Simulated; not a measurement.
# CaMn₂As₂: which moments are parallel?

CaMn₂As₂, trigonal, space group P3̄m1 (No. 164). Collinear spins, PBE. Red arrows stand for moments up, blue ones for moments down; the arrows' direction in space is only a way to draw them. Other atoms are drawn small. Thin lines mark a cell that repeats in the calculation.

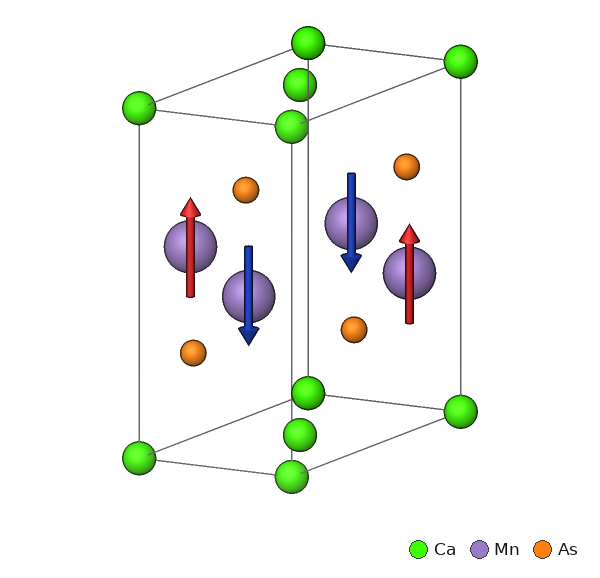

The Mn atoms carry 2.91 μB each, as the program attributes them to the atoms. Counted once each, as many moments point up as down, so the order is antiferromagnetic. Seen from any one Mn atom, of the 3 Mn at 2.82 Å, 2 are parallel and 1 antiparallel; of the 6 Mn at 4.00 Å, 2 are parallel and 4 antiparallel; all three Mn at 4.90 Å are antiparallel. Whether this order is the lowest in energy takes runs of other orders to tell.

Cost of the run (SCF, PBE, spin-polarised, CaMn2As2, 10 atoms, k-mesh 10×10×10, cutoff 420 eV): 81 s of wall time on 4 threads of Arm Neoverse V2, shared host.
